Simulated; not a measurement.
# SiF2 (quintet): correlated methods under varied settings

Aim: run SiF2 (quintet) at one geometry under a spread of methods and options, and see what each costs and gives.

The runs use an electronic-structure code, Gaussian basis; the settings change from run to run.

37 further runs of the same task are left out: 9 for a known fault of the program, 11 that didn't finish, 17 set aside as unsound or not needed. Runs told in other sessions of the task aren't counted.

## Step 1: What is computed

The geometry is a PBE0/def2-TZVP stationary point (not a proven minimum) of the parent state, kept for this charge and spin.

3 atoms, charge 0, spin multiplicity 5.

Atoms are counted from 1 here; the program's logs count them from 0.

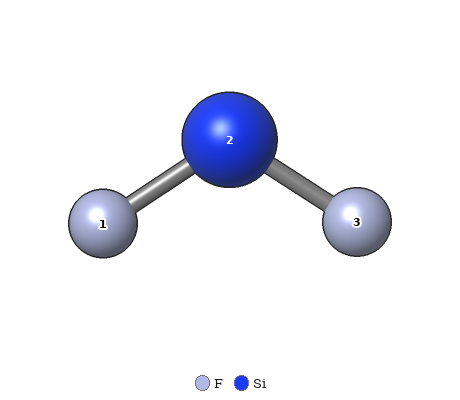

The structure; fluorine light blue, silicon blue; atoms are numbered from 1 in the order of the file.

## Step 2: CCSD on ROHF/6-31G

in.yaml

```yaml
crystal:
  periodic: [false, false, false]
  atoms:
    - {symbol: F, position_ang: [0.000000, -0.371280, 1.337507]}
    - {symbol: Si, position_ang: [0.000000, 0.502304, 0.000000]}
    - {symbol: F, position_ang: [0.000000, -0.371280, -1.337507]}
basis:
  gaussian: {orbitals: 6-31G}
magnetization: {spin_polarized: false, initial_magnetization: 4}
correlation: {method: ccsd, electrons: outside_noble_gas}
accuracy: high
scf: {lower_state_search: full}
```

Run with:

```
> dft run in.yaml --threads 1 --pin off --events-out ev --progress --plain --max-ram 2393MiB
```

The log of the run, cut to the lines that bear on the results:

```text
Functional definition: HF
  name "HF"
  cite "Fock, Z. Phys. 61, 126 (1930) doi:10.1007/BF01340294"
  parent pbe
[...]
595 factors; integrals over basis functions are off by at most 2.6e-9 eV
[...]
mean field -13260.80718180 eV, -487.3256754334 hartree, gradient 3.4e-8 eV, S^2 6.000000; 32 other end points of the search recorded, 0 dependent functions left out
[...]
determinant -13260.80718180 eV, -487.3256754334 hartree, with singles and doubles -13267.15652354 eV, -487.5590094383 hartree
determinant -13260.74581374 eV, -487.3234201986 hartree, with singles and doubles -13267.12863522 eV, -487.5579845617 hartree
determinant -13259.38241151 eV, -487.2733160907 hartree, with singles and doubles -13267.10338650 eV, -487.5570566882 hartree
determinant -13259.14042924 eV, -487.2644234063 hartree, with singles and doubles -13267.04848370 eV, -487.5550390477 hartree
determinant -13258.62675482 eV, -487.2455462196 hartree, with singles and doubles -13266.54754576 eV, -487.5366299176 hartree
determinant -13258.61100721 eV, -487.2449675056 hartree, with singles and doubles -13266.51877883 eV, -487.5355727524 hartree
determinant -13258.20238534 eV, -487.2299509291 hartree, with singles and doubles -13266.32879403 eV, -487.5285909400 hartree
determinant -13258.19388860 eV, -487.2296386793 hartree, with singles and doubles -13266.33992843 eV, -487.5290001215 hartree
determinant -13258.14994274 eV, -487.2280236989 hartree, with singles and doubles -13265.60639182 eV, -487.5020431484 hartree
determinant -13257.78624277 eV, -487.2146579714 hartree, with singles and doubles -13265.80560883 eV, -487.5093642386 hartree
determinant -13257.70245016 eV, -487.2115786500 hartree, with singles and doubles -13265.81008176 eV, -487.5095286155 hartree
determinant -13257.62232371 eV, -487.2086340572 hartree, with singles and doubles -13265.19643405 eV, -487.4869774783 hartree
determinant -13256.41545291 eV, -487.1642823733 hartree, with singles and doubles -13261.89454884 eV, -487.3656354349 hartree
determinant -13260.80718180 eV, -487.3256754334 hartree, with singles and doubles -13267.18657332 eV, -487.5601137476 hartree
determinant -13260.74581374 eV, -487.3234201986 hartree, with singles and doubles -13267.18480864 eV, -487.5600488968 hartree
determinant -13259.38241151 eV, -487.2733160907 hartree, with singles and doubles -13267.15320055 eV, -487.5588873208 hartree
determinant -13259.14042924 eV, -487.2644234063 hartree, with singles and doubles -13267.07691534 eV, -487.5560838910 hartree
7 core orbitals not correlated: weight in the atoms' cores, before any rotation towards them, 1.000 or more for the frozen orbitals, at most 0.000 for the correlated occupied ones
reference -13260.80718180 eV, -487.3256754334 hartree; 11, 7 occupied and 13, 17 virtual orbitals, 595 factors
second order -6.06807947 eV of doubles, -0.04648457 eV of singles
cycle   1  -6.37939065 eV  change    8.7e-7 eV  update   2.3e-6
[...]
cycle  23  -6.37938725 eV  change   1.2e-12 eV  update   1.1e-9
Total energy: -13267.18656905 eV, -487.5601135907 hartree
```

Wall time 11 s (1 thread of Arm Neoverse V1, shared host).

From the report: correlation -6.3794 eV; T1 0.037; largest double amplitude 0.04.

## Step 3: CISDT/STO-3G

in.yaml, as its differences from that of step 2:

```diff
@@ -7,6 +7,5 @@
 basis:
-  gaussian: {orbitals: 6-31G}
+  gaussian: {orbitals: STO-3G}
 magnetization: {spin_polarized: false, initial_magnetization: 4}
-correlation: {method: ccsd, electrons: outside_noble_gas}
-accuracy: high
+correlation: {active_space: {ras: {orbitals: [7, 4, 1], electrons: 18, max_holes: 3, max_particles: 3}, fixed_orbitals: true}}
 scf: {lower_state_search: full}
```

Launched as before.

The log of the run, cut to the lines that bear on the results:

```text
Functional definition: HF
  name "HF"
  cite "Fock, Z. Phys. 61, 126 (1930) doi:10.1007/BF01340294"
  parent pbe
[...]
235 factors; integrals over basis functions are off by at most 1.8e-5 eV
[...]
mean field -13094.06207866 eV, -481.1979059166 hartree, gradient 4.0e-9 eV, S^2 6.000000; 21 other end points of the search recorded, 0 dependent functions left out
reference -13094.06207866 eV, -481.1979059166 hartree; 18, 14 occupied and 1, 5 virtual orbitals, 235 factors
state -13095.33602180 eV, -481.2447224635 hartree
Total energy: -13095.33602180 eV, -481.2447224635 hartree
```

Wall time 1 s (1 thread of Arm Neoverse V1, shared host).

From the report: 2,310 determinants.

## Step 4: CCSD(T)/cc-pVDZ

in.yaml

```yaml
crystal:
  periodic: [false, false, false]
  atoms:
    - {symbol: F, position_ang: [0.000000, -0.371280, 1.337507]}
    - {symbol: Si, position_ang: [0.000000, 0.502304, 0.000000]}
    - {symbol: F, position_ang: [0.000000, -0.371280, -1.337507]}
basis:
  gaussian: {orbitals: cc-pVDZ}
magnetization: {spin_polarized: true, initial_magnetization: 4}
hamiltonian: {xc: {name: PBE}}
correlation: {method: ccsd_t, electrons: valence}
output: {forces: true}
```

Same command.

The log of the run, cut to the lines that bear on the results:

```text
Functional definition: PBE
  name "PBE"
  cite "Perdew, Burke & Ernzerhof, Phys. Rev. Lett. 77, 3865 (1996) doi:10.1103/PhysRevLett.77.3865"
  parent pbe
[...]
443 factors; integrals over basis functions are off by at most 5.3e-4 eV
[...]
mean field -13291.09408205 eV, -488.4386984881 hartree, gradient 1.8e-6 eV, S^2 6.001800; 15 other end points of the search recorded, 0 dependent functions left out
7 core orbitals not correlated: weight in the atoms' cores, before any rotation towards them, 1.000 or more for the frozen orbitals, at most 0.000 for the correlated occupied ones
reference -13261.46461622 eV, -487.3498357026 hartree; 11, 7 occupied and 28, 32 virtual orbitals, 443 factors
second order -12.86540738 eV of doubles, -0.65553788 eV of singles
cycle   1  -11.94776853 eV  change    -2.0e0 eV  update   6.8e-2
[...]
cycle  33  -12.84889418 eV  change   -1.1e-8 eV  update   1.6e-8
perturbative correction -0.39689736 eV, -0.0145857089 hartree
WARN: these amplitudes may be one of several solutions (largest doubles amplitude 0.09, level shift 18.10 eV)
[...]
Total energy: -13274.71040776 eV, -487.8366095634 hartree
Atom 0 at     0.000000    -0.371280     1.337507 Å, force    -0.000000    -3.320265     7.712759 eV/Å
Atom 1 at     0.000000     0.502304     0.000000 Å, force     0.000000     6.640530     0.000000 eV/Å
Atom 2 at     0.000000    -0.371280    -1.337507 Å, force    -0.000000    -3.320265    -7.712759 eV/Å
Dipole moment:     0.000000     0.164841    -0.000000 e Å
```

Run time: 25 s. Hardware: 1 thread of Arm Neoverse V1, shared host.

From the report: ⟨S²⟩ of the determinant 6.002 (pure quintet: 6.00); correlation -13.2458 eV; T1 0.018; largest double amplitude 0.09. The orbitals are Kohn-Sham ones, so correlation energy and T1 don't compare with those on Hartree-Fock orbitals. The report flags that the cluster equations may have other roots.

## Step 5: MRCISD+Q(12,8)/6-31G

in.yaml

```yaml
crystal:
  periodic: [false, false, false]
  atoms:
    - {symbol: F, position_ang: [0.000000, -0.371280, 1.337507]}
    - {symbol: Si, position_ang: [0.000000, 0.502304, 0.000000]}
    - {symbol: F, position_ang: [0.000000, -0.371280, -1.337507]}
basis:
  gaussian: {orbitals: 6-31G}
magnetization: {spin_polarized: false, initial_magnetization: 4}
correlation: {method: fic_mrcisd_q, electrons: valence, active_space: {window: {electrons: 12, orbitals: 8}, states: [{multiplicity: 5, weights: [0.5, 1, 0.5]}]}}
accuracy: high
```

The command is unchanged.

The log of the run, cut to the lines that bear on the results:

```text
Functional definition: HF
  name "HF"
  cite "Fock, Z. Phys. 61, 126 (1930) doi:10.1007/BF01340294"
  parent pbe
[...]
595 factors; integrals over basis functions are off by at most 2.6e-9 eV
[...]
mean field -13260.80718180 eV, -487.3256754334 hartree, gradient 3.4e-8 eV, S^2 6.000000; 20 other end points of the search recorded, 0 dependent functions left out
reference -13259.38241151 eV, -487.2733160907 hartree; 18, 14 occupied and 13, 17 virtual orbitals, 595 factors
state -13260.78068850 eV, -487.3247018223 hartree
state -13260.74415102 eV, -487.3233590946 hartree
state -13259.03366015 eV, -487.2604997148 hartree
contracted CI cycle   1: correlation 0.00000000 eV, 0.0000000000 hartree, residual 2.69e1 eV
contracted CI cycle   2: correlation -5.73293756 eV, -0.2106815693 hartree, residual 4.22e0 eV
[...]
contracted CI cycle   7: correlation -6.04322331 eV, -0.2220843604 hartree, residual 1.33e-2 eV
contracted CI cycle   8: correlation -6.04322601 eV, -0.2220844597 hartree, residual 4.55e-3 eV
contracted CI cycle   9: correlation -6.04322633 eV, -0.2220844712 hartree, residual 1.65e-3 eV
contracted CI cycle  10: correlation -6.04322637 eV, -0.2220844729 hartree, residual 6.72e-4 eV
contracted CI cycle  11: correlation -6.04322638 eV, -0.2220844731 hartree, residual 2.48e-4 eV
contracted CI cycle  12: correlation -6.04322638 eV, -0.2220844732 hartree, residual 9.35e-5 eV
contracted CI cycle  13: correlation -6.04322638 eV, -0.2220844732 hartree, residual 3.47e-5 eV
contracted CI cycle  14: correlation -6.04322638 eV, -0.2220844732 hartree, residual 1.40e-5 eV
contracted CI cycle  15: correlation -6.04322638 eV, -0.2220844732 hartree, residual 6.12e-6 eV
state -13259.03366015 eV, -487.2604997148 hartree; corrected -13265.45110982 eV, -487.4963366402 hartree
Total energy: -13266.67454201 eV, -487.5412969438 hartree
```

Run time: 16 s. Hardware: 1 thread of Arm Neoverse V1, shared host.

From the report: 30 determinants; active occupations (of the averaged states) 2.00, 2.00, 1.75, 1.75, 1.50, 1.00, 1.00, 1.00.

## Step 6: MRCISD+Q(6,8)/6-31G

in.yaml

```yaml
crystal:
  periodic: [false, false, false]
  atoms:
    - {symbol: F, position_ang: [0.000000, -0.371280, 1.337507]}
    - {symbol: Si, position_ang: [0.000000, 0.502304, 0.000000]}
    - {symbol: F, position_ang: [0.000000, -0.371280, -1.337507]}
basis:
  gaussian: {orbitals: 6-31G}
magnetization: {spin_polarized: false, initial_magnetization: 4}
correlation: {method: fic_mrcisd_q, electrons: outside_noble_gas, active_space: {window: {electrons: 6, orbitals: 8}}}
scf: {lower_state_search: off}
```

The command is unchanged.

The log of the run, cut to the lines that bear on the results:

```text
Functional definition: HF
  name "HF"
  cite "Fock, Z. Phys. 61, 126 (1930) doi:10.1007/BF01340294"
  parent pbe
[...]
290 factors; integrals over basis functions are off by at most 1.5e-4 eV
[...]
mean field -13260.74512695 eV, -487.3233949596 hartree, gradient 5.5e-6 eV, S^2 6.000000; 0 other end points of the search recorded, 0 dependent functions left out
reference -13260.74512695 eV, -487.3233949596 hartree; 18, 14 occupied and 13, 17 virtual orbitals, 290 factors
state -13261.39610965 eV, -487.3473181327 hartree
contracted CI cycle   1: correlation 0.00000000 eV, 0.0000000000 hartree, residual 2.57e1 eV
contracted CI cycle   2: correlation -5.10191399 eV, -0.1874918810 hartree, residual 5.47e0 eV
contracted CI cycle   3: correlation -5.41342893 eV, -0.1989398437 hartree, residual 1.46e0 eV
contracted CI cycle   4: correlation -5.44523198 eV, -0.2001085845 hartree, residual 5.00e-1 eV
contracted CI cycle   5: correlation -5.45033550 eV, -0.2002961353 hartree, residual 3.00e-1 eV
contracted CI cycle   6: correlation -5.45203541 eV, -0.2003586056 hartree, residual 1.65e-1 eV
contracted CI cycle   7: correlation -5.45275678 eV, -0.2003851157 hartree, residual 1.21e-1 eV
contracted CI cycle   8: correlation -5.45301010 eV, -0.2003944251 hartree, residual 5.34e-2 eV
contracted CI cycle   9: correlation -5.45305564 eV, -0.2003960985 hartree, residual 2.27e-2 eV
contracted CI cycle  10: correlation -5.45306487 eV, -0.2003964379 hartree, residual 1.03e-2 eV
contracted CI cycle  11: correlation -5.45306677 eV, -0.2003965075 hartree, residual 4.50e-3 eV
contracted CI cycle  12: correlation -5.45306712 eV, -0.2003965205 hartree, residual 1.93e-3 eV
state -13261.39610965 eV, -487.3473181327 hartree; corrected -13267.15937566 eV, -487.5591142519 hartree
Total energy: -13267.15937566 eV, -487.5591142519 hartree
Checks for a lower state left out: stability, starts, cluster_reference, orbital_swaps, neighbouring_geometries, increment
```

Run time: 4.1 s. Hardware: 1 thread of Arm Neoverse V1, shared host.

From the report: 230 determinants; active occupations 1.98, 1.00, 1.00, 1.00, 1.00, 0.02, 0.00, 0.00.

## Step 7: CCSD on ROHF/cc-pVDZ

in.yaml

```yaml
crystal:
  periodic: [false, false, false]
  atoms:
    - {symbol: F, position_ang: [0.000000, -0.371280, 1.337507]}
    - {symbol: Si, position_ang: [0.000000, 0.502304, 0.000000]}
    - {symbol: F, position_ang: [0.000000, -0.371280, -1.337507]}
basis:
  gaussian: {orbitals: cc-pVDZ}
magnetization: {spin_polarized: false, initial_magnetization: 4}
correlation: {method: ccsd, electrons: all}
output: {forces: true}
```

The command is unchanged.

The log of the run, cut to the lines that bear on the results:

```text
Functional definition: HF
  name "HF"
  cite "Fock, Z. Phys. 61, 126 (1930) doi:10.1007/BF01340294"
  parent pbe
[...]
443 factors; integrals over basis functions are off by at most 5.3e-4 eV
[...]
mean field -13263.63357446 eV, -487.4295434478 hartree, gradient 2.9e-6 eV, S^2 6.000000; 29 other end points of the search recorded, 0 dependent functions left out
[...]
determinant -13263.63357446 eV, -487.4295434478 hartree, with singles and doubles -13274.72518754 eV, -487.8371527102 hartree
determinant -13263.51775236 eV, -487.4252870638 hartree, with singles and doubles -13274.67136295 eV, -487.8351746929 hartree
determinant -13262.89212642 eV, -487.4022957348 hartree, with singles and doubles -13274.10733796 eV, -487.8144471568 hartree
determinant -13262.75890155 eV, -487.3973998110 hartree, with singles and doubles -13273.92344989 eV, -487.8076893948 hartree
[...]
determinant -13261.86243113 eV, -487.3644551309 hartree, with singles and doubles -13274.59945556 eV, -487.8325321453 hartree
determinant -13261.51762071 eV, -487.3517835817 hartree, with singles and doubles -13274.28375550 eV, -487.8209303820 hartree
reference -13263.63357446 eV, -487.4295434478 hartree; 18, 14 occupied and 28, 32 virtual orbitals, 443 factors
second order -10.50894865 eV of doubles, -0.10988188 eV of singles
cycle   1  -11.11488830 eV  change    5.3e-6 eV  update   3.8e-6
[...]
cycle  11  -11.11488640 eV  change    3.9e-9 eV  update   5.2e-8
[...]
WARN: the results are in doubt because the forces break the atoms' symmetry
Total energy: -13274.74846086 eV, -487.8380079889 hartree
Atom 0 at     0.000000    -0.371280     1.337507 Å, force    -0.000000    -6.526631    11.939140 eV/Å
Atom 1 at     0.000000     0.502304     0.000000 Å, force    -0.000000     7.575434    -8.386863 eV/Å
Atom 2 at     0.000000    -0.371280    -1.337507 Å, force    -0.000000    -1.048803    -3.552277 eV/Å
Dipole moment:    -0.000000     0.052654     0.671638 e Å
In doubt: the forces break the atoms' symmetry
```

Wall time 87 s (1 thread of Arm Neoverse V1, shared host).

From the report: correlation -11.1149 eV; T1 0.024; largest double amplitude 0.04. The program marks this result as in doubt; its last lines say why.

## Step 8: The runs in one table

 † marks a result that the program doubts.

```csv
level,correlated,functions,energy (eV),time
CCSD on ROHF/6-31G,outside noble gas,31,-13267.1866,11 s
CISDT/STO-3G,outside noble gas,19,-13095.3360,1 s
CCSD(T)/cc-pVDZ (on PBE orbitals) †,valence,46,-13274.7104,25 s
"MRCISD+Q(12,8)/6-31G (mean of several states)",valence,31,-13266.6745,16 s
"MRCISD+Q(6,8)/6-31G",outside noble gas,31,-13267.1594,4.1 s
CCSD on ROHF/cc-pVDZ †,all,46,-13274.7485,87 s
```

## Step 9: Results

| quantity | value |
| --- | --- |
| runs | 6 |
| quickest | CISDT/STO-3G, 1 s |
| slowest | CCSD on ROHF/cc-pVDZ †, 87 s |

Total energies in different bases, with other cores or another treatment of relativity can't be set against each other. CCSD on ROHF/cc-pVDZ † took 85 times as long as CISDT/STO-3G; the jobs differ in more than the method.
